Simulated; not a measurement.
# Relaxation around Ga on the Mg site in Sr₂MgMoO₆

Ga on the Mg site in Sr₂MgMoO₆, a crystal with space group I4/m: neutral, in a supercell of 40 atoms whose total spin moment was set to 1 μB. The atoms were relaxed with LDA.

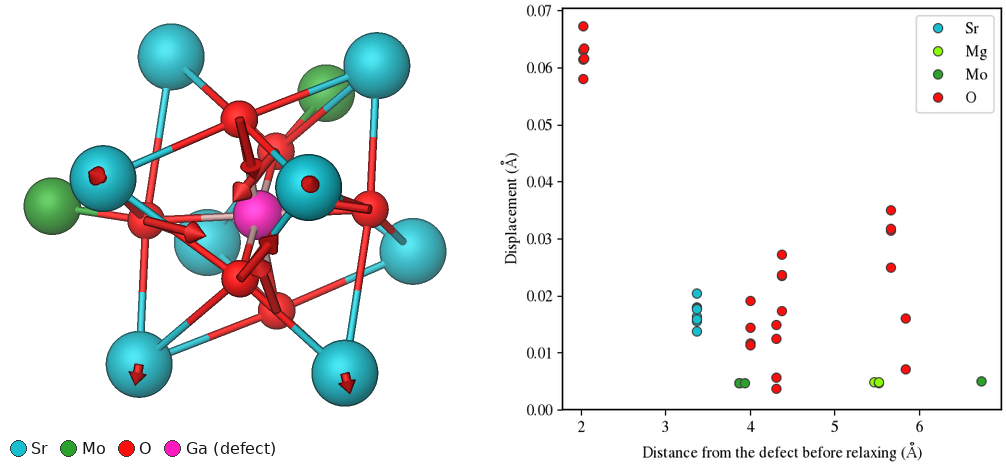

Left: the surroundings of the defect before relaxing, with arrows 22 times as long as the displacements. Right: how far each other atom moves.

The nearest neighbours of the Ga atom are six O. Their distance from it shrinks from 2.02 to 1.97 Å on average. The largest displacement of another atom is 0.07 Å; beyond 3.9 Å, half the shortest distance between a defect and its periodic image, no atom moves by more than 0.04 Å.

Run time: 35 s on 4 threads of Arm Neoverse V2, shared host (relaxation of atoms, LDA, spin-polarised, Sr8Mg3GaMo4O24, 40 atoms, k-mesh 1×1×1, cutoff 420 eV).
